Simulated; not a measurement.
# V_I (−1) in a 54-atom cell of NaI (Fm-3m), part 2 of 2

Wanted: the geometry of V_I at charge −1 in NaI (Fm-3m), and the states that it brings. We take a cell of 54 host atoms with 1 I taken out.

Plane-wave PAW DFT, PBEsol; relaxation and single points of a defect supercell at fixed charge in a uniform background.

So far: The structure; Relaxation, PBEsol.

## Step 3: Levels and charges at this geometry

Level of this step: plane-wave PAW DFT, PBEsol; single point of a charged defect supercell on the structure relaxed with PBEsol; PAW set soft_1.

Defect states can disperse in a cell of this size, so the energy is taken again at a 2×2×2 shifted mesh, on the relaxed structure. This run also reports how far each state near the gap is spread.

The sampling is now a 2×2×2 shifted mesh.

qm1.point/input.yaml reads:

```yaml
crystal:
  checkpoint: "../qm1.relax.run"
  host: checkpoint
total_charge: -1
basis:
  ecutwfc: 420
  xc_grid: 2
hamiltonian:
  xc: pbesol
  pseudopotentials: { kind: paw, paw: { folder: soft_1 }, xc_functional: pbe }
kpoints:
  mp_grid: { grid: [2, 2, 2], shift: [0.5, 0.5, 0.5] }
scf:
  occupations: { method: fermi_dirac, width: 0.01 }
  max_iter: 60
output:
  forces: true
  eigenvalues: true
  charged_corrections:
    epsilon: 3.48
    static_epsilon: 7.34
    defect_position: [0.5, 0.5, 0.5]
  eigenstates: { localisation: true }
  populations: true
  band_densities: [{ bands: [v1, v1] }, { bands: [c1, c1] }]
  write_density: true
  write_potential: true
  volumetric_format: npy
checkpoint:
  read: "../qm1.relax.run"
  write: "../qm1.point.run"
  compress: false
  write_wavefunctions: false
  write_every: 100000
```

Command:

```
$ dft run input.yaml --threads 4 --pin off --max-ram 15073MiB --backend cpu --events-out ev --progress --plain --runs-dir out
```

Numbers of over 12 decimals in the logs are rounded to 6 here.

The log of the run:

```text
[...]
crystal.checkpoint: the structure is that of <dir>, a `relax` run, at its step 5: its result, under pbesol at a charge of -1 e; 53 atoms read, 0 with a starting moment; crystal.structure_sha256 for this input is
[...]
Crystal: 53 atoms, lattice volume = 1771.634 Å³
Basis set: ecut = 420 eV, 34621 PW (Γ), exchange–correlation on 192×192×192 points (8 copies of the dense FFT grid, shifted against one another)
Bands: 412, of which v1, the nominal top of the filled ones, is band 343 counted from 1 (342 counted from 0)
Symmetry: 1 space group operations
[...]
k-points: 4 of 8 (time reversal used)
[...]
Stability of the state it starts from, as read at its close in the unpolarized treatment: not read negative (Ritz values of 1 − χ₀K, real part plus size of imaginary part, from 1.1 to 1.5, by its mixing steps under no symmetry)
[...]
iter 1 solved again at ethr=4.42e-6 eV; its pass at ethr=3.10e-3 eV (dr2=3.03e-2 eV) is discarded
[...]
SCF iter   7: F=-233149.003913 eV  HF=-233149.003913 eV  |F-HF|=1.75e-9  |Δ(HF+E_count)|=   3.89e-8  Δρ=6.91e-7  dr2=8.71e-9  ethr=1.46e-11  ⟨swp⟩=19.5  Hψ=13435  notcnv=0
SCF 1 converged in 7 iterations: F = -233149.003913 eV  dr2 = 8.71e-9
[...]
SCF converged after 7 iterations
Free energy (F): -233149.003913 eV
[...]
Internal energy: -233149.003913 eV  (E = F + TS)
E sigma→0 (E₀):  -233149.003913 eV
Fermi energy:    6.594025 eV
[...]
--- Forces (eV/Å), atoms counted from 1 ---
  atom   1  Na     0.00089899    -0.00022989    -0.00015148
  atom   2  I      0.00052118     0.00061226    -0.00027597
  [... 9 atoms left out ...]
  atom  12  I      0.01632836     0.00005692    -0.01575677
  [... 11 atoms left out ...]
  atom  24  I     -0.00000457     0.01603479    -0.01567041
  [... 3 atoms left out ...]
  atom  28  Na    -0.00661300    -0.00589700     0.05361713
  atom  29  I      0.01037651     0.01101175    -0.00146437
  [... 2 atoms left out ...]
  atom  32  Na    -0.00487710     0.05308086    -0.00754861
  [... 1 atom left out ...]
  atom  34  Na    -0.05140483     0.00660440     0.00673426
  [... 4 atoms left out ...]
  atom  39  I     -0.01678424     0.01525429     0.00058353
  [... 4 atoms left out ...]
  atom  44  Na     0.05376844    -0.00566969    -0.00767269
  [... 1 atom left out ...]
  atom  46  Na     0.00678801    -0.05247374     0.00556755
  [... 3 atoms left out ...]
  atom  50  Na     0.00720033     0.00722389    -0.05355955
  [... 3 atoms left out ...]
  max |Σ_I F_I| component: 1.31e-6 eV/Å
--- Charged-cell corrections in eV (Makov–Payne, q = -1.000 e, ε = 3.480 of the electrons, 7.340 with the ions) ---
[...]
E_corr1          = +0.493845  (monopole, q²α_M/2εL)
  F Makov-Payne    = n/a  (the rows are of the electrons' constant alone; dft place-levels tells what screens the charge)
[...]
--- Band table (eV) ---
[...]
[... further k-points left out ...]
--- Löwdin populations: 53 sites ---
  site symbol       q [e]
     0     Na      8.3961
     1      I     17.5753
  [... 9 atoms left out ...]
    11      I     17.5825
  [... 11 atoms left out ...]
    23      I     17.5825
  [... 3 atoms left out ...]
    27     Na      8.5333
    28      I     17.5824
  [... 2 atoms left out ...]
    31     Na      8.5355
  [... 1 atom left out ...]
    33     Na      8.5381
  [... 4 atoms left out ...]
    38      I     17.5825
  [... 4 atoms left out ...]
    43     Na      8.5353
  [... 1 atom left out ...]
    45     Na      8.5363
  [... 3 atoms left out ...]
    49     Na      8.5332
  [... 3 atoms left out ...]
  spilling = 0.002053 (of n_electrons = 686.000000)
--- Band densities, each state counted as filled ---
  window                                       electrons  max residual (eV)  cut levels
  bands: [v1, v1]                               2.000000             1.9e-9           0
  bands: [c1, c1]                               2.000000             1.7e-4           0
```

The job ended after 4.8 min (4 threads of Arm Neoverse V1, shared host; peak memory 11 GiB; 18 min of CPU time).

In the SCF lines HF is the Harris–Foulkes energy and dr2 the Hartree energy of the density residual, in eV; the loop may stop once dr2 is under the threshold and the program's other checks hold. Hψ counts applications of the Hamiltonian.

Under PBEsol at a 2×2×2 shifted mesh the largest force component on this structure is 0.05 eV/Å.

States next to the filling edge at the first k-point, on the run's own zero (eigenstates.tsv). The participation number counts the atoms that a state is spread over, of 53; bands count from 0.

```
spin  band  energy (eV)  occupation  participation  largest share on  share
both   337        2.786        2.00           27.3               I16   0.04
both   338        2.878        2.00           17.6                I6   0.12
both   339        2.880        2.00           17.2               I37   0.11
both   340        2.990        2.00           24.6               I49   0.07
both   341        2.990        2.00           24.5               I18   0.07
both   342        5.913        2.00           11.2              Na34   0.12
both   343        7.086        0.00           50.0              Na27   0.03
both   344        7.652        0.00           31.2              Na28   0.06
both   345        7.877        0.00           26.2              Na28   0.10
both   346        7.878        0.00           26.4              Na44   0.08
both   347        7.959        0.00           36.8              Na27   0.06
```

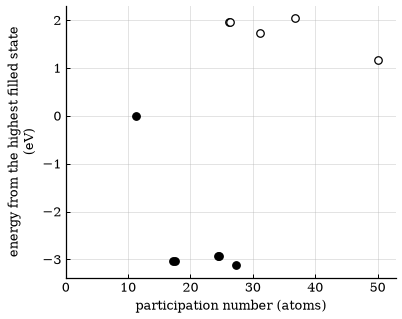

States next to the filling edge at the first k-point: energy against spread. Filled marks are occupied, open marks empty.

Under PBEsol at the first k-point of a 2×2×2 shifted mesh, the highest filled state is spread over 11 of 53 atoms, and the lowest empty one, 1.17 eV above it, is spread over 50 of 53 atoms.

Löwdin populations of the atoms near the centre, and their excess over far atoms of the same element, which can also hold differences between inequivalent host sites (the log counts sites from 0):

```
atom  distance from the centre (Å)  electrons  excess
Na34                          2.75      8.538   0.144
Na46                          2.76      8.536   0.142
Na32                          2.77      8.536   0.141
Na44                          2.77      8.535   0.141
Na28                          2.78      8.533   0.139
Na50                          2.78      8.533   0.139
 I12                          4.55     17.583   0.004
 I24                          4.55     17.582   0.004
```

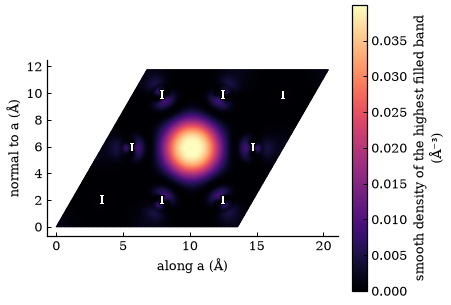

Smooth density of the highest filled band in the ac plane at fractional y = 0.500, through the centre, with atoms of I within 0.45 Å of it.

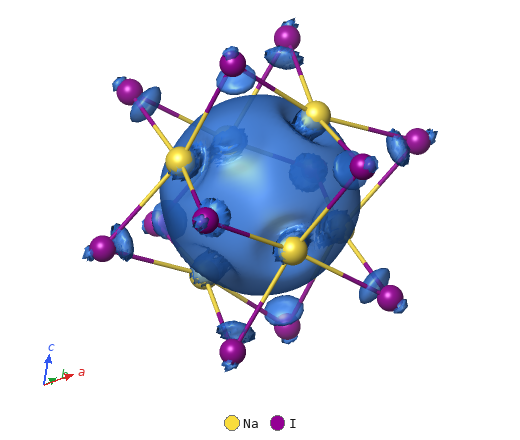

Surface of smooth density of the highest filled band = 0.0053 Å⁻³, which holds about 70 % of the integral of its size. Atoms within 5.5 Å of the centre are drawn.

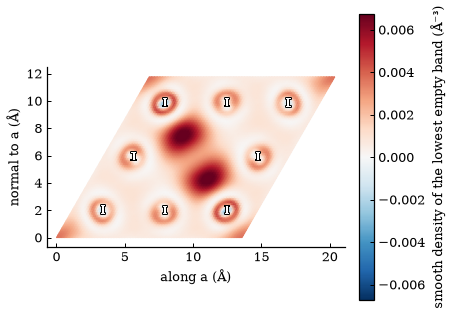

Smooth density of the lowest empty band in the ac plane at fractional y = 0.500, through the centre, with atoms of I within 0.45 Å of it.

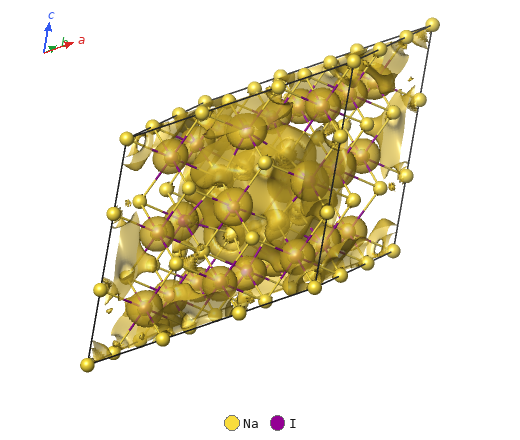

Surfaces of smooth density of the lowest empty band = ±0.0013 Å⁻³, which hold about 50 % of the integral of its size. The two colours are the two signs. Bonds to atoms that aren't drawn are left out.

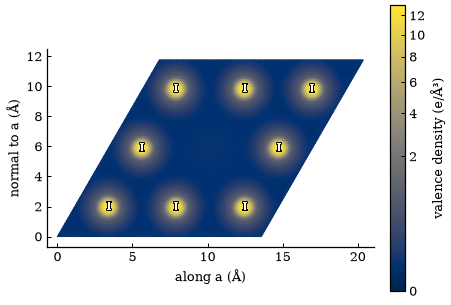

Valence density in the ac plane at fractional y = 0.500, through the centre, with atoms of I within 0.45 Å of it. It is the smooth field of the valence electrons, not physical close to the nuclei. The colour scale is stretched toward low values.

From the caveats of place-levels on the PBEsol run of this state at a 2×2×2 shifted mesh, each cut to its opening words:

- charge −1: its alignment with the host at atomic sites is doubtful: the cell is too small to show whether the defect's potential has decayed: take a larger one

## Step 4: Results

| Item | Value |
| --- | --- |
| charge | −1 |
| total moment | none, the run has no spin polarisation |
| energy gained in the first finished relaxation of this state as set up | 0.38 eV, from the randomly displaced start |
| largest displacement from the ideal sites | 0.45 Å |
| atoms nearest to the centre | Na 2.75, Na 2.76, Na 2.77, Na 2.77, Na 2.78, Na 2.78 Å |
| correction by place-levels, image charge and alignment (PBEsol) | 0.45 eV |
| highest filled state at the first k-point | spread over 11 of 53 atoms |
| lowest empty state at the first k-point | 1.17 eV above it, spread over 50 of 53 atoms |

**Reading.** At charge −1 the cell relaxes by 0.38 eV from its start (a figure that depends in part on that start) in its first finished relaxation; after the last one (PBEsol) atoms stand up to 0.45 Å from the ideal sites; at the first k-point the highest filled state is spread over 11 of 53 atoms and the lowest empty one lies 1.17 eV above it. place-levels (PBEsol) holds charge −1 at 0 μB, and puts (0/−1) at 3.51 eV above the valence top, with a gap of 3.59 eV. The energy fell by 0.375 eV from the randomly displaced start; against the sites as typed, Na34 ends farthest off, by 0.45 Å, once the mean shift is taken out. Against a neutral run at the same places, place-levels reads the difference in charge as narrow (1.01 Å where it is widest against the cell, wide from 1.92 Å); the carrier so read can be that of either run. Keep in mind: PBEsol makes the gap too small and tends to spread out bound carriers; spin–orbit coupling, which can matter with heavy atoms, is left out.

[Logs are printed without paths, hosts, clocks, repeated set-up lines and the standing remarks that a program may print on its own settings, such as how far it seeks lower states.]

[Hosts, paths, dates, database ids (printed as entryN), source tags and the programs' standing remarks are cut or masked in the printed files.]

[A defect's name tells the site on which it was built; relaxed atoms can leave that site.]

[For some hosts the program warned that the k-mesh of the response run may be too coarse for force constants and the static dielectric constant; such warnings are not shown here.]
